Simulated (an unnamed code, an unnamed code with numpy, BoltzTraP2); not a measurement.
# RbO: electron mobility, acoustic against temperature, fitted and tested on a withheld row

The database entry behind the starting cell has ideal inner coordinates that were not refined, so it need not match the best structure at ambient conditions.

System: RbO, 2 Rb and 2 O in the cell, space group Immm. Cell as run: a = 4.923, b = 4.923, c = 4.923 Å, angles 131.3, 107.7, 92.1°, 4 atoms. From the study “What limits the mobility in RbO”.

Method: DFT LDA, scalar-relativistic, plane waves, PAW (unnamed code). Settings shared by all rows: cutoff 420 eV. The relaxation-time mobilities include in-scattering, computed again from the inputs after a first pass without it. The continuum model cannot tell whether a carrier traps itself on a few atoms, as holes do in many halides and oxides. Two models stand side by side: the polaron model dresses the carrier and counts polar modes alone, while the relaxation-time model keeps the bare mass and adds acoustic and impurity scattering, so their mobilities need not agree. Hellwarth's formula also reads low where kT is well under the phonon energy, by about 3kT/2ħω. These are closed-form models on parabolic, isotropic bands, good for trends.

Models at n = N_ionised = 1e16 cm^-3; no intervalley or optical deformation scattering.

Results; the value marked ? is withheld:

| temperature (K) | electron mobility, acoustic (cm²/Vs) |
| --- | --- |
| 100 | 17200 |
| 150 | 9390 |
| 200 | 6100 |
| 300 | ? |
| 400 | 2160 |
| 500 | 1540 |
| 700 | 931 |

Fit the rows given and predict the electron mobility, acoustic at temperature = 300 K.

**Law.** Phonon-limited mobilities often follow a power of the temperature over a limited range, a straight line of ln μ against ln T. Only rows from 200 K up are used. In symbols, ln μ = c0 + c1 ln T, with electron mobility, acoustic in cm²/Vs.

**Fit.** Least squares on 4 rows: the means are 6.01388 for ln T and 7.64242 for ln μ; the sums about the means are Sxx = 0.841449 and Sxy = -1.26289. So c1 = Sxy/Sxx = -1.5009 and c0 = 7.64242 − c1 × 6.01388 = 16.668.

| temperature (K) | ln T | ln μ | computed | fit | computed − fit |
| --- | --- | --- | --- | --- | --- |
| 200 | 5.2983 | 8.7160 | 6100 | 6098.4 | 1.6 |
| 400 | 5.9915 | 7.6779 | 2160 | 2154.6 | 5.4 |
| 500 | 6.2146 | 7.3395 | 1540 | 1541.5 | -1.5 |
| 700 | 6.5511 | 6.8363 | 931 | 930.3 | 0.7 |

The exponent is c1 = -1.5, so μ goes as T^-1.5 over this range. This recovers the T^(−3/2) law that the deformation-potential formula has built in.

**Prediction.** At temperature = 300 K, ln T = 5.7038, the fit gives ln μ = 8.1072, so the law predicts 3318.2 cm²/Vs. The computed value is 3320 cm²/Vs, 1.8 above the prediction (0.1 % of it). The row lies between fitted rows, so this is an interpolation.

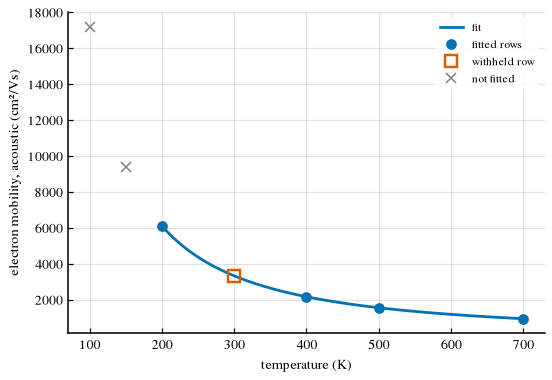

The rows, the fitted law and the withheld row.

Measured cost of this study's runs, whether or not they are used above (LDA, RbO, 4 atoms), all on 2 threads of Arm Neoverse V2, shared host:

| program | run | k-mesh | cutoff | dense mesh | runs | wall time |
| --- | --- | --- | --- | --- | --- | --- |
| unnamed code | SCF | 6×6×6 | 420 eV | – | 3 | 1.8 to 13 s each |
| unnamed code | cell relaxation | 8×8×8 | 420 eV | – | 3 | 8.2 to 42 s each |
| unnamed code | SCF, dense-mesh levels and bands, from a saved state | 8×8×8 | 420 eV | 12×12×12 | 1 | 13 s |
| unnamed code | SCF and states at listed k-points, from a saved state | 8×8×8 | 420 eV | – | 3 | 4.3 to 10 s each |
| BoltzTraP2 | BoltzTraP2 interpolation and integration | – | – | 12×12×12 | 1 | 3.3 s |
| unnamed code | relaxation of atoms and states at listed k-points | 6×6×6 | 420 eV | – | 8 | 8 to 10 s each |
| unnamed code | relaxation of atoms | 6×6×6 | 420 eV | – | 1 | 6.7 s |
| unnamed code | DFPT phonons | 8×8×8 | 420 eV | – | 1 | 4.2 min |

[Hosts, paths, dates, database ids (printed as entryN), source tags and the programs' standing remarks are cut or masked in the printed files.]
